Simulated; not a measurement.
# O_i (8-fold void) in Li2O (Fm-3m), charge 0, part 2 of 2

One charge state (0) of a self-interstitial in Li2O (Fm-3m), run in a cell of 81 host atoms with 1 O put in.

Plane-wave PAW DFT, PBEsol; relaxation and single points of a defect supercell.

So far: Starting point; Relaxing the atoms, PBEsol.

### Step 2. Relaxing the atoms, PBEsol (continued)

Level of this step: plane-wave PAW DFT, PBEsol; relaxation of all atoms of a defect supercell; PAW set soft_1.

The steps of the relaxation:

```tsv
step	energy less that of the first step (eV)	largest force component (eV/Å)
1	0.0000	2.1785
2	-1.0511	1.1302
3	-1.2217	1.1896
4	-1.5624	0.1542
5	-1.3895	0.3583
6	-1.5731	0.0997
7	-1.5890	0.0732
8	-1.5050	0.4095
9	-1.5966	0.0643
10	-1.6008	0.0907
11	-1.6020	0.0567
12	-1.6054	0.0118
13	-1.6054	0.0117
```

Relaxation steps 5, 8 were tried and not accepted.

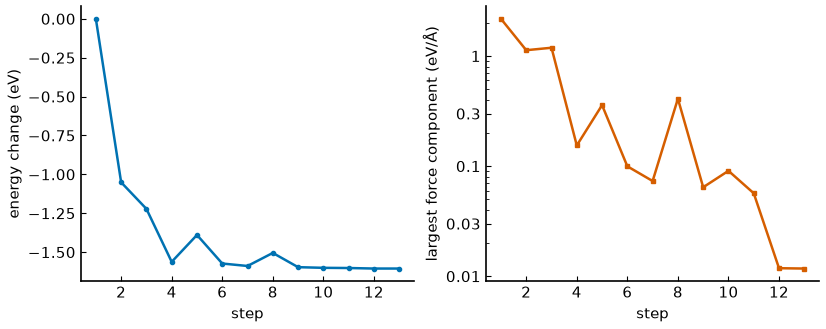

Energy and largest force along the relaxation.

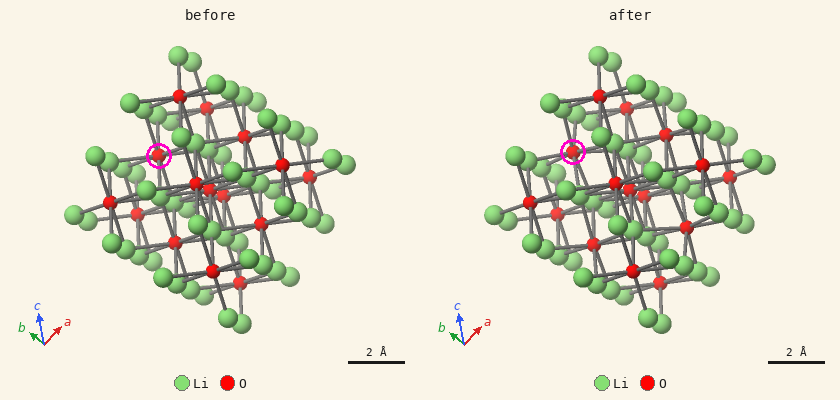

Before and after: the atoms that start within 5 Å of the centre. O3, which moves most, is ringed if it is among them.

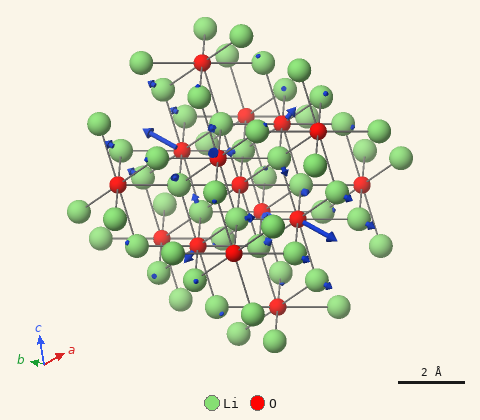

Displacements in the relaxation from the typed sites near the centre, exaggerated, the mean shift taken out; the longest in the cell stands for 0.24 Å.

The atoms that moved most (Å, from the sites as typed, ahead of the random displacement, the mean shift of all atoms taken out):

```tsv
atom	dx	dy	dz	length
O3	0.238	-0.007	-0.007	0.238
O54	-0.238	0.007	0.007	0.238
O48	-0.008	0.086	-0.001	0.086
O21	0.008	0.001	-0.086	0.086
O36	-0.008	-0.001	0.085	0.086
O9	0.008	-0.085	0.001	0.086
Li26	-0.028	0.040	0.039	0.062
Li25	0.028	-0.040	-0.039	0.062
```

The largest force component ends at 0.0117 eV/Å, within the tolerance of 0.02 eV/Å. The energy fell by 1.61 eV, counted from the randomly displaced start.

Neighbours of O82 at the end:

```tsv
atom	distance (Å)
Li26	1.954
Li25	1.954
Li20	1.970
Li22	1.970
Li16	1.971
Li8	1.971
Li53	1.984
Li79	1.984
```

### Step 3. Levels and charges at this geometry

Defect states can disperse in a cell of this size, so the energy is taken again at a 2×2×2 shifted mesh, on the relaxed structure. This run also reports how far each state near the gap is spread, and the spin density at the nuclei.

The sampling is now a 2×2×2 shifted mesh.

Input file q0_M2.point/input.yaml:

```yaml
crystal:
  checkpoint: "../q0_M2.relax.run"
  host: checkpoint
basis:
  ecutwfc: 420
  xc_grid: 2
hamiltonian:
  xc: pbesol
  pseudopotentials: { kind: paw, paw: { folder: soft_1 }, xc_functional: pbe }
kpoints:
  mp_grid: { grid: [2, 2, 2], shift: [0.5, 0.5, 0.5] }
magnetization:
  spin_polarized: true
  initial_magnetization: 2
  spin_locking: { lock_magnetization: hard }
scf:
  occupations: { method: fermi_dirac, width: 0.01 }
  max_iter: 60
output:
  forces: true
  eigenvalues: true
  charged_corrections:
    epsilon: 2.94
    static_epsilon: 7.44
    defect_position: [0.166667, 0.833333, 0.833333]
  eigenstates: { localisation: true }
  populations: true
  efg: {}
  band_densities: [{ bands: [v1, v1] }, { bands: [c1, c1] }]
  write_density: true
  write_potential: true
  volumetric_format: npy
  elf: true
checkpoint:
  read: "../q0_M2.relax.run"
  write: "../q0_M2.point.run"
  compress: false
  write_wavefunctions: false
  write_every: 100000
```

Command:

```bash
$ dft run input.yaml --threads 4 --pin off --max-ram 7536MiB --backend cpu --events-out ev --progress --plain --runs-dir out
```

Numbers of over 12 decimals in the logs are rounded to 6 here.

Log:

```text
[...]
crystal.checkpoint: the structure is that of <dir>, a `relax` run, at its step 13: its result, under pbesol at a charge of 0 e; 82 atoms read, 0 with a starting moment; crystal.structure_sha256 for this input is
[...]
Crystal: 82 atoms, lattice volume = 647.690 Å³
Basis set: ecut = 420 eV, 12627 PW (Γ), exchange–correlation on 144×144×144 points (8 copies of the dense FFT grid, shifted against one another)
Bands: 248, of which v1, the nominal top of the filled ones, is band 165 counted from 1 (164 counted from 0)
Symmetry: 1 space group operations
[...]
k-points: 4 of 8 (time reversal used)
[...]
Starting moments: Σ|m| = 2 μB on 82 of 82 sites; this step starts from the density that it was given
[...]
SCF iter   8: F=-26742.833965 eV  HF=-26742.833965 eV  |F-HF|=1.20e-8  |Δ(HF+E_count)|=   2.74e-8  Δρ=1.51e-6 (↑7.37e-7 ↓1.51e-6)  dr2=2.08e-8  dr2_m=3.15e-9  M=2.000 μB ∫|m|=2.174 μB  ethr=2.69e-11  ⟨swp⟩=6.0  Hψ=7424  notcnv=0
SCF 1 converged in 8 iterations: F = -26742.833965 eV  dr2 = 2.08e-8
[...]
SCF converged after 8 iterations
Stability checked in part: among states of this total moment the steps that led to this state did not find it unstable. No probe was made; neither looks for a lower state of another moment (fixed_total_moment; see scf.lower_state_search)
Magnetization: 2.0000 μB (166.0000 up, 164.0000 down)
Absolute magnetization: 2.1711 μB (∫|ρ↑−ρ↓|, with the PAW one-centre terms)
[...]
Per-site moments (μB) at R_I (Å): [(-2.3897168802073578e-5, 0.814608), (0.000124264, 0.779061), (0.00732855, 0.775232), [... 79 left out ...]
Free energy (F): -26742.833965 eV
[...]
Internal energy: -26742.833965 eV  (E = F + TS)
E sigma→0 (E₀):  -26742.833965 eV
Entropy (-TS):   -0.000000 eV (-0.000 meV/atom)
Fermi energy:    3.859230 (↑ 5.898764, ↓ 3.859230) eV
[...]
--- Forces (eV/Å), atoms counted from 1 ---
  atom   1  Li     0.00719027     0.01038848     0.00934528
  atom   2  Li    -0.00787488    -0.01383613    -0.01517580
  [... 5 atoms left out ...]
  atom   8  Li    -0.00688802    -0.01461014    -0.02016750
  [... 7 atoms left out ...]
  atom  16  Li     0.00673347     0.01441009     0.02069381
  [... 3 atoms left out ...]
  atom  20  Li    -0.00385098    -0.01878286    -0.01245584
  [... 1 atom left out ...]
  atom  22  Li     0.00390307     0.01867714     0.01335258
  [... 2 atoms left out ...]
  atom  25  Li     0.02576395     0.03269870     0.02747602
  atom  26  Li    -0.02583109    -0.03247670    -0.02876394
  [... 9 atoms left out ...]
  atom  36  O      0.02938298     0.00681466     0.00036336
  [... 16 atoms left out ...]
  atom  53  Li     0.00496389    -0.03413187    -0.03317456
  [... 25 atoms left out ...]
  atom  79  Li    -0.00410829     0.03441918     0.03264925
  [... 2 atoms left out ...]
  atom  82  O      0.00229554    -0.00008037     0.00020861
  max |Σ_I F_I| component: 5.34e-5 eV/Å
--- PAW observables at the nuclei: V_zz in 10²¹ V/m², potentials from the cell's mean, atoms counted from 1 ---
  [... 14 lines on atoms farther from the defect left out ...]
  atom   8  Li V_zz =    -0.148655   η = 0.7802   by run symmetry: allowed
            electrostatic potential = -166.722606 V   contact ρ = 93.186622 e/Å³   contact ρ_s (e/Å³): all electrons -0.028256, valence -0.027769
  [... 14 lines on atoms farther from the defect left out ...]
  atom  16  Li V_zz =    -0.148971   η = 0.7768   by run symmetry: allowed
[...]
atom  20  Li V_zz =    -0.148827   η = 0.7706   by run symmetry: allowed
[...]
atom  22  Li V_zz =    -0.148794   η = 0.7727   by run symmetry: allowed
[...]
atom  25  Li V_zz =    -0.152558   η = 0.7493   by run symmetry: allowed
[...]
atom  26  Li V_zz =    -0.152567   η = 0.7514   by run symmetry: allowed
[...]
atom  36  O  V_zz =    +4.701681   η = 0.0266   by run symmetry: allowed
[...]
atom  53  Li V_zz =    -0.145192   η = 0.7684   by run symmetry: allowed
[...]
atom  79  Li V_zz =    -0.144898   η = 0.7657   by run symmetry: allowed
[...]
atom  82  O  V_zz =   -15.049337   η = 0.0011   by run symmetry: allowed
[...]
--- Band table (eV; the first three rows and the last of 8) ---
[...]
[... further k-points left out ...]
--- Löwdin populations: 82 sites ---
  site symbol       q [e]    m [muB]
     0     Li      2.2826    -0.0001
     1     Li      2.2816    -0.0001
  [... 5 atoms left out ...]
     7     Li      2.2757    -0.0045
  [... 7 atoms left out ...]
    15     Li      2.2757    -0.0045
  [... 3 atoms left out ...]
    19     Li      2.2757    -0.0045
  [... 1 atom left out ...]
    21     Li      2.2757    -0.0045
  [... 2 atoms left out ...]
    24     Li      2.2760    -0.0045
    25     Li      2.2760    -0.0045
  [... 9 atoms left out ...]
    35      O      7.1419     0.2514
  [... 16 atoms left out ...]
    52     Li      2.2755    -0.0046
  [... 25 atoms left out ...]
    78     Li      2.2755    -0.0046
  [... 2 atoms left out ...]
    81      O      6.7651     0.9376
  spilling = 0.012955 (of n_electrons = 330.000000)
--- Band densities, each state counted as filled ---
  window                                       electrons  max residual (eV)  cut levels
  bands: [v1, v1]                    1.000000 + 1.000000             1.2e-4           0
  bands: [c1, c1]                    1.000000 + 1.000000             1.3e-4           0
```

The job ended after 2.1 min (4 threads of Arm Neoverse V2, shared host; peak memory 3.4 GiB).

Under PBEsol at a 2×2×2 shifted mesh the largest force component on this structure is 0.03 eV/Å.

States next to the filling edge at the first k-point, on the run's own zero (eigenstates.tsv). The participation number counts the atoms that a state is spread over, of 82; bands count from 0.

```tsv
spin	band	energy (eV)	occupation	participation	largest share on	share
down	158	2.815	1.00	28.1	O54	0.08
down	159	2.839	1.00	23.6	O3	0.11
down	160	2.843	1.00	20.7	O54	0.11
down	161	3.000	1.00	33.8	O6	0.04
down	162	3.014	1.00	31.9	O3	0.06
down	163	3.688	1.00	4.9	O82	0.30
down	164	3.991	0.00	4.8	O82	0.41
down	165	4.024	0.00	4.8	O82	0.40
down	166	8.601	0.00	72.6	Li29	0.02
down	167	8.662	0.00	75.8	Li8	0.02
down	168	8.714	0.00	76.2	Li2	0.02
up	160	2.821	1.00	22.3	O54	0.10
up	161	2.907	1.00	17.4	O82	0.15
up	162	2.911	1.00	15.4	O82	0.18
up	163	2.968	1.00	33.1	O6	0.05
up	164	3.011	1.00	33.5	O82	0.05
up	165	3.459	1.00	5.2	O54	0.27
up	166	8.595	0.00	72.7	Li29	0.02
up	167	8.648	0.00	75.8	Li8	0.02
up	168	8.712	0.00	76.1	Li2	0.02
up	169	8.821	0.00	74.9	Li29	0.02
up	170	9.171	0.00	77.8	Li8	0.02
```

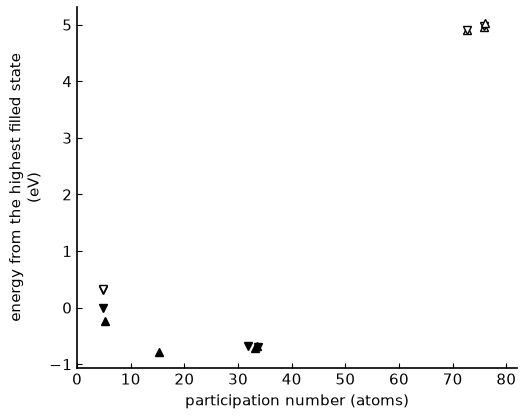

States next to the filling edge at the first k-point: energy against spread. Filled marks are occupied, open marks empty; triangles up and down are the spins.

Under PBEsol at the first k-point of a 2×2×2 shifted mesh, the highest filled state is spin down, spread over 5 of 82 atoms, and the lowest empty one, 0.30 eV above it, is spin down, spread over 5 of 82 atoms.

Valence electrons by atom (Löwdin), nearest atoms first, with the excess over far atoms of the same element, which can also hold differences between inequivalent host sites (the log counts sites from 0):

```tsv
atom	distance from the centre (Å)	electrons	excess
O82	0.00	6.765	-0.506
Li26	1.95	2.276	-0.006
Li25	1.95	2.276	-0.006
Li22	1.97	2.276	-0.007
Li8	1.97	2.276	-0.007
Li16	1.97	2.276	-0.007
Li20	1.97	2.276	-0.007
Li53	1.98	2.276	-0.007
```

The largest moments in the atoms' spheres: O82 0.83, O48 0.22, O9 0.22, O21 0.22, O36 0.22, O75 0.01 μB.

Contact couplings A = (2/3) μ0 ge μB gN μN ρs / (2S h), for each element's most abundant magnetic isotope:

```tsv
atom	isotope	distance from the centre (Å)	contact spin density (e/Å³)	A (MHz)
O21	17O	2.38	0.362	-16.3
O48	17O	2.38	0.362	-16.3
O36	17O	2.37	0.362	-16.3
O9	17O	2.37	0.362	-16.3
O82	17O	0.00	0.255	-11.5
Li79	7Li	1.99	-0.0285	-3.7
Li53	7Li	1.98	-0.0285	-3.7
Li20	7Li	1.97	-0.0283	-3.6
Li22	7Li	1.97	-0.0283	-3.6
Li16	7Li	1.97	-0.0283	-3.6
```

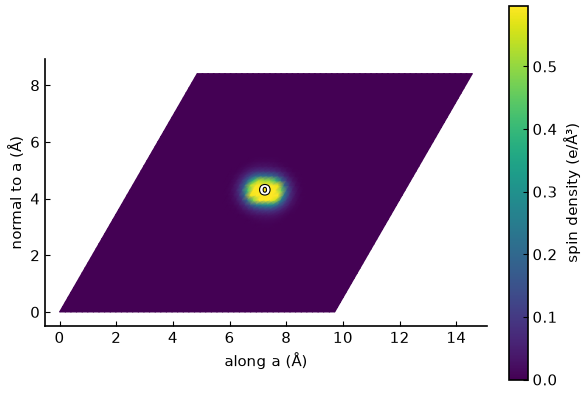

Spin density in the ac plane at fractional y = 0.833, through the centre, with atoms of O within 0.45 Å of it.

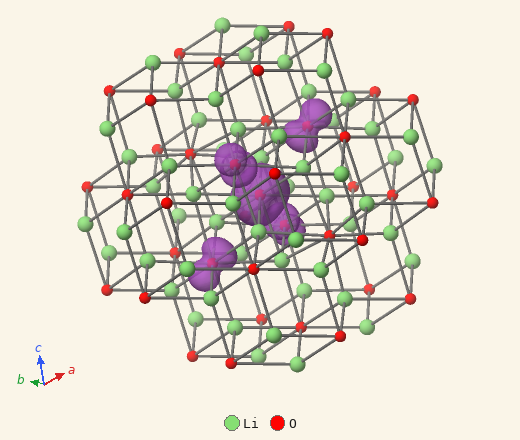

Surface of spin density = 0.065 e/Å³, which holds about 70 % of the integral of its size. Atoms within 5.5 Å of the centre are drawn.

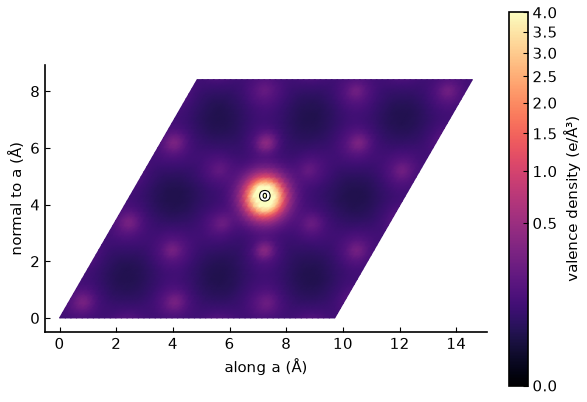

Valence density in the ac plane at fractional y = 0.833, through the centre, with atoms of O within 0.45 Å of it. It is the smooth field of the valence electrons, not physical close to the nuclei. The colour scale is stretched toward low values.

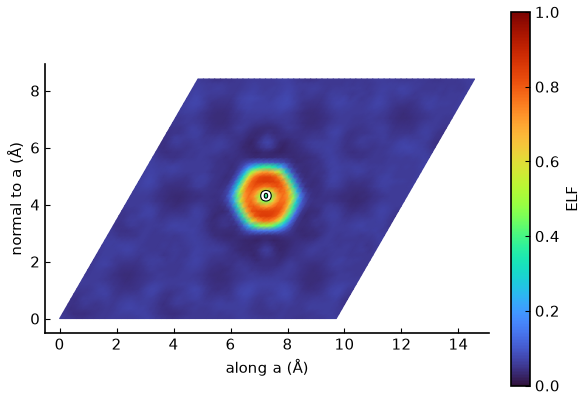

ELF in the ac plane at fractional y = 0.833, through the centre, with atoms of O within 0.45 Å of it. It is the smooth field of the valence electrons, not physical close to the nuclei.

From the caveats of place-levels on the PBEsol run of this state at a 2×2×2 shifted mesh, each cut to its opening words:

- charge 0 (2 μB): its displacements don't fall off away from the defect: farther atoms stand 0.011 Å off the host's places

### Step 4. Outcome

| Item | Value |
| --- | --- |
| charge | 0 |
| total moment | 2.00 μB, locked in the input |
| energy gained in the first finished relaxation of this state as set up | 1.61 eV, from the start as set up |
| largest displacement from the places given at the start | 0.24 Å |
| neighbours of O82 | Li 1.95, Li 1.95, Li 1.97, Li 1.97, Li 1.97, Li 1.97, Li 1.98, Li 1.98 Å |
| highest filled state at the first k-point | spin down, spread over 5 of 82 atoms |
| lowest empty state at the first k-point | 0.30 eV above it, spin down, spread over 5 of 82 atoms |
| largest moment in an atom's sphere | 0.83 μB on O82 |
| largest contact hyperfine coupling | -16.3 MHz (17O, O21) |

In words: At charge 0 the cell relaxes by 1.61 eV from its start (a figure that depends in part on that start) in its first finished relaxation; after the last one (PBEsol) atoms stand up to 0.24 Å from the places given at the start; at the first k-point the highest filled state is spread over 5 of 82 atoms and the lowest empty one lies 0.30 eV above it. place-levels (PBEsol) holds charge 0 at 2 μB (lowest) and 0 μB (0.43 eV over the lowest), and puts (+1/0) at 0.08 eV and (0/−1) at 1.27 eV above the valence top, with a gap of 4.88 eV. The energy fell by 1.605 eV from the randomly displaced start; against the sites as typed, O3 ends farthest off, by 0.24 Å, once the mean shift is taken out. Keep in mind: PBEsol makes the gap too small and tends to spread out bound carriers.

[Logs are printed without paths, hosts, clocks, repeated set-up lines and the standing remarks that a program may print on its own settings, such as how far it seeks lower states.]

[Hosts, paths, dates, database ids (printed as entryN), source tags and the programs' standing remarks are cut or masked in the printed files.]

[A defect's name tells the site on which it was built; relaxed atoms can leave that site.]

[For some hosts the program warned that the k-mesh of the response run may be too coarse for force constants and the static dielectric constant; such warnings are not shown here.]
